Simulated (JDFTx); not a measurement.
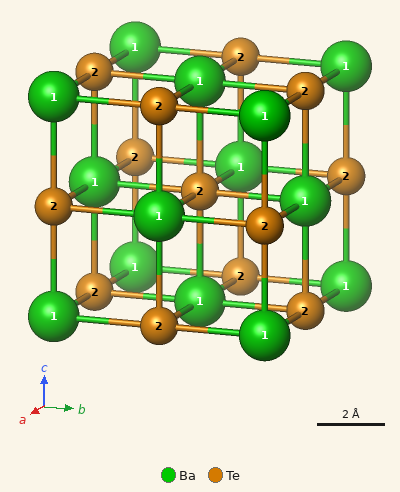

The input geometry (ball-and-stick view of the cell 4 times as large as that of the calculation, set on its symmetry axes, seen slightly off an axis; atoms are numbered from 1 in the order of the input). An atom can appear more than once, as a periodic image.

Run report: BaTe, band-structure run

BaTe (Fm-3m, 2 atoms in the cell), computed with Kohn-Sham DFT of a periodic cell, LDA, PseudoDojo-SR-LDA-0.4.1-standard, no spin polarisation (JDFTx 1.7.0 (patched build)).

The structure derives from an entry of the Crystallography Open Database.

The input
```
lattice \
    0.0000000000     6.4439660850     6.4439660850 \
    6.4439660850     0.0000000000     6.4439660850 \
    6.4439660850     6.4439660850     0.0000000000
coords-type Lattice
ion Ba     0.0000000000     0.0000000000     0.0000000000 1
ion Te     0.5000000000     0.5000000000     0.5000000000 1

ion-species pseudo/Ba.upf
ion-species pseudo/Te.upf
elec-cutoff 40 320
elec-ex-corr lda-PW
elec-smearing Fermi 0.0018374661
elec-n-bands 19
electronic-minimize nIterations 30 energyDiffThreshold 1e-06
davidson-band-ratio 1.3
forces-output-coords Cartesian
include path.kpoints
symmetries none
fix-electron-density run.$VAR

dump-name bands.$VAR
dump End Ecomponents EigStats BandEigs Kpoints Forces
```

File path.kpoints
```
kpoint +0.0000000000 +0.0000000000 +0.0000000000 0.020000000000
kpoint +0.0714285714 +0.0000000000 +0.0714285714 0.020000000000
kpoint +0.1428571429 +0.0000000000 +0.1428571429 0.020000000000
kpoint +0.2142857143 +0.0000000000 +0.2142857143 0.020000000000
kpoint +0.2857142857 +0.0000000000 +0.2857142857 0.020000000000
kpoint +0.3571428571 +0.0000000000 +0.3571428571 0.020000000000
kpoint +0.4285714286 +0.0000000000 +0.4285714286 0.020000000000
kpoint +0.5000000000 +0.0000000000 +0.5000000000 0.020000000000
kpoint +0.5000000000 +0.0833333333 +0.5833333333 0.020000000000
kpoint +0.5000000000 +0.1666666667 +0.6666666667 0.020000000000
kpoint +0.5000000000 +0.2500000000 +0.7500000000 0.020000000000
kpoint +0.4375000000 +0.3125000000 +0.7500000000 0.020000000000
kpoint +0.3750000000 +0.3750000000 +0.7500000000 0.020000000000
kpoint +0.3281250000 +0.3281250000 +0.6562500000 0.020000000000
kpoint +0.2812500000 +0.2812500000 +0.5625000000 0.020000000000
kpoint +0.2343750000 +0.2343750000 +0.4687500000 0.020000000000
kpoint +0.1875000000 +0.1875000000 +0.3750000000 0.020000000000
kpoint +0.1406250000 +0.1406250000 +0.2812500000 0.020000000000
kpoint +0.0937500000 +0.0937500000 +0.1875000000 0.020000000000
kpoint +0.0468750000 +0.0468750000 +0.0937500000 0.020000000000
kpoint +0.0000000000 +0.0000000000 +0.0000000000 0.020000000000
kpoint +0.0833333333 +0.0833333333 +0.0833333333 0.020000000000
kpoint +0.1666666667 +0.1666666667 +0.1666666667 0.020000000000
kpoint +0.2500000000 +0.2500000000 +0.2500000000 0.020000000000
kpoint +0.3333333333 +0.3333333333 +0.3333333333 0.020000000000
kpoint +0.4166666667 +0.4166666667 +0.4166666667 0.020000000000
kpoint +0.5000000000 +0.5000000000 +0.5000000000 0.020000000000
kpoint +0.5250000000 +0.4500000000 +0.5250000000 0.020000000000
kpoint +0.5500000000 +0.4000000000 +0.5500000000 0.020000000000
kpoint +0.5750000000 +0.3500000000 +0.5750000000 0.020000000000
kpoint +0.6000000000 +0.3000000000 +0.6000000000 0.020000000000
kpoint +0.6250000000 +0.2500000000 +0.6250000000 0.020000000000
kpoint +0.5625000000 +0.2500000000 +0.6875000000 0.020000000000
kpoint +0.5000000000 +0.2500000000 +0.7500000000 0.020000000000
kpoint +0.5000000000 +0.2916666667 +0.7083333333 0.020000000000
kpoint +0.5000000000 +0.3333333333 +0.6666666667 0.020000000000
kpoint +0.5000000000 +0.3750000000 +0.6250000000 0.020000000000
kpoint +0.5000000000 +0.4166666667 +0.5833333333 0.020000000000
kpoint +0.5000000000 +0.4583333333 +0.5416666667 0.020000000000
kpoint +0.5000000000 +0.5000000000 +0.5000000000 0.020000000000
kpoint +0.4791666667 +0.4791666667 +0.5416666667 0.020000000000
kpoint +0.4583333333 +0.4583333333 +0.5833333333 0.020000000000
kpoint +0.4375000000 +0.4375000000 +0.6250000000 0.020000000000
kpoint +0.4166666667 +0.4166666667 +0.6666666667 0.020000000000
kpoint +0.3958333333 +0.3958333333 +0.7083333333 0.020000000000
kpoint +0.3750000000 +0.3750000000 +0.7500000000 0.020000000000
kpoint +0.6250000000 +0.2500000000 +0.6250000000 0.020000000000
kpoint +0.5833333333 +0.1666666667 +0.5833333333 0.020000000000
kpoint +0.5416666667 +0.0833333333 +0.5416666667 0.020000000000
kpoint +0.5000000000 +0.0000000000 +0.5000000000 0.020000000000
```

Machine: 1 thread of Intel Xeon (Sapphire Rapids), 32 GiB of memory available, shared host.

Run as:
```bash
jdftx -c 1 -i bands.in -o bands.out
```

Output
```
*************** JDFTx 1.7.0 (patched build) ***************

Input parsed successfully to the following command list (including defaults):
[... the input with its defaults ...]

---------- Initializing the Grid ----------
R =
[            0      6.44397      6.44397  ]
[      6.44397            0      6.44397  ]
[      6.44397      6.44397            0  ]
unit cell volume = 535.168
G =
[  -0.487525   0.487525   0.487525  ]
[   0.487525  -0.487525   0.487525  ]
[   0.487525   0.487525  -0.487525  ]
Minimum fftbox size, Smin = [  76  76  76  ]
Chosen fftbox size, S = [  80  80  80  ]

---------- Initializing tighter grid for wavefunction operations ----------
R =
[            0      6.44397      6.44397  ]
[      6.44397            0      6.44397  ]
[      6.44397      6.44397            0  ]
unit cell volume = 535.168
G =
[  -0.487525   0.487525   0.487525  ]
[   0.487525  -0.487525   0.487525  ]
[   0.487525   0.487525  -0.487525  ]
Minimum fftbox size, Smin = [  52  52  52  ]
Chosen fftbox size, S = [  54  54  54  ]

---------- Exchange Correlation functional ----------
Initalized Slater LDA exchange.
Initalized Perdew-Wang LDA correlation.

---------- Setting up pseudopotentials ----------
Width of ionic core gaussian charges (only for fluid interactions / plotting) set to 0

Reading pseudopotential file 'pseudo/Ba.upf':
  'Ba' pseudopotential, 'SLA  PW   NOGX NOGC' functional
  Generated using ONCVPSP code by D. R. Hamann
  10 valence electrons, 3 orbitals, 6 projectors, 1001 radial grid points, with lMax = 2
    5S    l: 0   occupation:  2.0   eigenvalue: -1.242308
    5P    l: 1   occupation:  6.0   eigenvalue: -0.691075
    6S    l: 0   occupation:  2.0   eigenvalue: -0.123018
  Core radius for overlap checks: 2.08 bohrs.

Reading pseudopotential file 'pseudo/Te.upf':
  'Te' pseudopotential, 'SLA  PW   NOGX NOGC' functional
  Generated using ONCVPSP code by D. R. Hamann
  16 valence electrons, 3 orbitals, 6 projectors, 1001 radial grid points, with lMax = 2
    4D    l: 2   occupation: 10.0   eigenvalue: -1.532468
    5S    l: 0   occupation:  2.0   eigenvalue: -0.564382
    5P    l: 1   occupation:  4.0   eigenvalue: -0.224579
  Core radius for overlap checks: 2.04 bohrs.

Initialized 2 species with 2 total atoms.

Folded 50 k-points by 1x1x1 to 50 k-points.

---------- Setting up k-points, bands, fillings ----------
No reducable k-points.
Computing the number of bands and number of electrons
Calculating initial fillings.
nElectrons:  26.000000   nBands: 19   nStates: 50

----- Setting up reduced wavefunction bases (one per k-point) -----
average nbasis = 6462.360 , ideal nbasis = 6466.566

---------- Setting up ewald sum ----------
Optimum gaussian width for ewald sums = 2.926738 bohr.
Real space sum over 1331 unit cells with max indices [  5  5  5  ]
Reciprocal space sum over 2197 terms with max indices [  6  6  6  ]

---------- Allocating electronic variables ----------
Reading n from file 'run.n' ... done
Initializing wave functions:  linear combination of atomic orbitals
Note: number of bands (19) exceeds available atomic orbitals (14)

----------- Band structure minimization -------------
Minimization will be done independently for each quantum number.

---- Minimization of quantum number:     0  [ +0.0000000 +0.0000000 +0.0000000 ]  0.040000000 ----
BandDavidson: Iter:   0  Eband: -0.064324266685198
BandDavidson: Iter:   1  Eband: -0.111974220789855  dEband: -4.764995e-02
BandDavidson: Iter:   2  Eband: -0.129968113835386  dEband: -1.799389e-02
BandDavidson: Iter:   3  Eband: -0.135033750807160  dEband: -5.065637e-03
[... 694 lines of inner loops ...]
BandDavidson: Iter:  10  Eband: -0.124789048730763  dEband: -1.795374e-06
BandDavidson: Iter:  11  Eband: -0.124789843526967  dEband: -7.947962e-07
BandDavidson: Converged (dEband<1.000000e-06)
	FillingsUpdate:  mu: +0.287456594  nElectrons: 26.000000

Dumping 'bands.eigStats' ...
	eMin: -1.022475 at state 49 ( [ +0.500000 +0.000000 +0.500000 ] spin 0 )
	HOMO: +0.263303 at state 20 ( [ +0.000000 +0.000000 +0.000000 ] spin 0 )
	mu  : +0.287457
	LUMO: +0.309569 at state 7 ( [ +0.500000 +0.000000 +0.500000 ] spin 0 )
	eMax: +0.581374 at state 33 ( [ +0.500000 +0.250000 -0.250000 ] spin 0 )
	HOMO-LUMO gap: +0.046266
	Optical gap  : +0.059818 at state 7 ( [ +0.500000 +0.000000 +0.500000 ] spin 0 )
Done!
```

Key numbers

- outcome: converged
- space group (tolerance 0.01 Å): Fm-3m (225)
- electrons treated: 26
- gap on the band path: 1.26 eV
- wall time: 56 s
- peak memory: 0.19 GiB
